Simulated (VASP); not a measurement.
# N: what the fields show

```cif
data_structure
_symmetry_space_group_name_H-M 'P 1'
_symmetry_Int_Tables_number 1
_cell_length_a 4.0943
_cell_length_b 4.0943
_cell_length_c 5.3250
_cell_angle_alpha 90.000
_cell_angle_beta 90.000
_cell_angle_gamma 90.000
_cell_volume 89.26
loop_
_atom_site_label
_atom_site_type_symbol
_atom_site_fract_x
_atom_site_fract_y
_atom_site_fract_z
_atom_site_occupancy
N1 N 0.90487 0.90487 0.00000 1
N2 N 0.59513 0.40487 0.50000 1
N3 N 0.09513 0.09513 0.00000 1
N4 N 0.40487 0.59513 0.50000 1
```

Space group P4₂/mnm; a structure from a database of computed crystals, not necessarily the ambient phase; not relaxed (largest force 1.7 eV/Å); computed pressure about 2 GPa in this cell.

Method: VASP Kohn-Sham DFT of a periodic cell, PBE with D3(BJ), VASP PAW PBE potentials, recommended (VASP 6.6.1).

In a PAW calculation such maps are meaningful between the atoms, not at the nuclei.

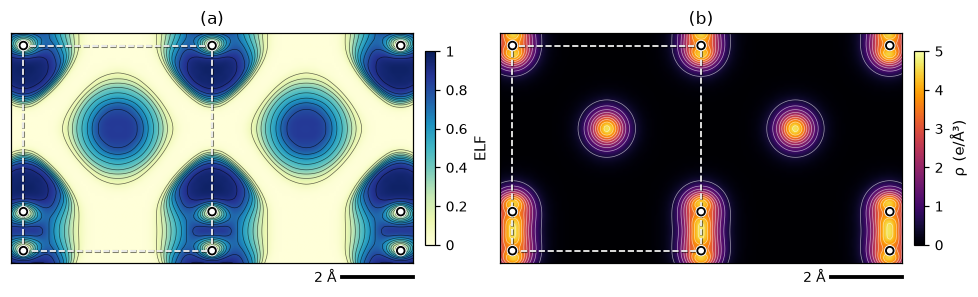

Figure 1. (a) ELF; (b) valence pseudo-density on the (11̄0) plane of the conventional cell. Circles mark the nuclei in the plane (N).

> What does the map show?

- The section cuts through N sites.
- Atoms just off the plane (N, 0.6 Å away) can leave unmarked features too.
- N–N (1.10 Å): the density is about 4.7 e/Å³ at the midpoint; the ELF peaks at about 0.85 between the atoms (inside overlapping PAW spheres, so only a guide); a multiple bond.
- The density dies away to nearly zero in the voids.
- The ELF also peaks beside N, away from the bonds: lone-pair regions.

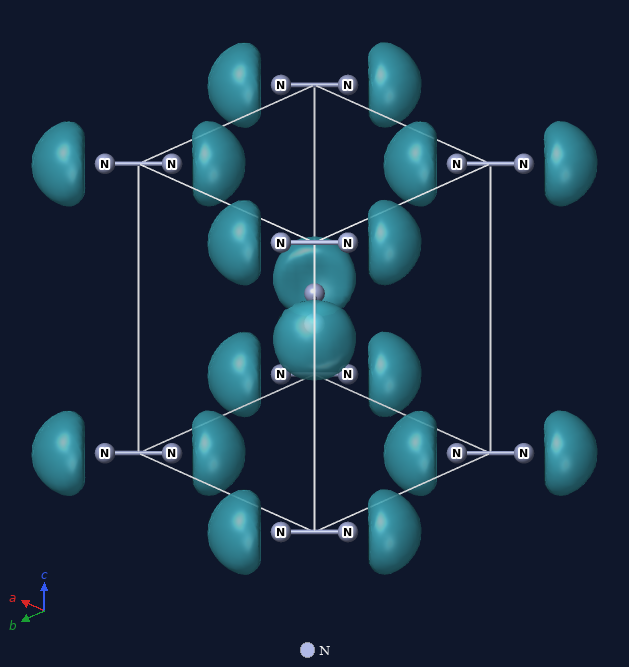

Figure 2. Isosurface of the electron localisation function at 0.9 (cyan), seen at an oblique angle. Only the valence region is drawn (cores and ρ < 0.01 e/Å³ removed). Sticks mark near contacts.

> Where are the electrons localised?

The ELF exceeds this value in four lobes on N, pointing away from the bonds (lone pairs), counted in one cell of 4 atoms. Any copies at cell faces, edges or corners count once.

> Does the calculation make it a metal, or give it a gap?

It is gapped, with a Kohn–Sham gap of 6.9 eV on the k-point mesh, an upper bound to the gap of this method.

The PBE+D3(BJ) single point behind this (4 atoms in its input) took 18 s of wall time on one MPI rank of Intel Xeon 6975P-C (Granite Rapids). Command: `mpirun -np 1 vasp_std > vasp.out`. The host was shared with other jobs, which can slow a run.
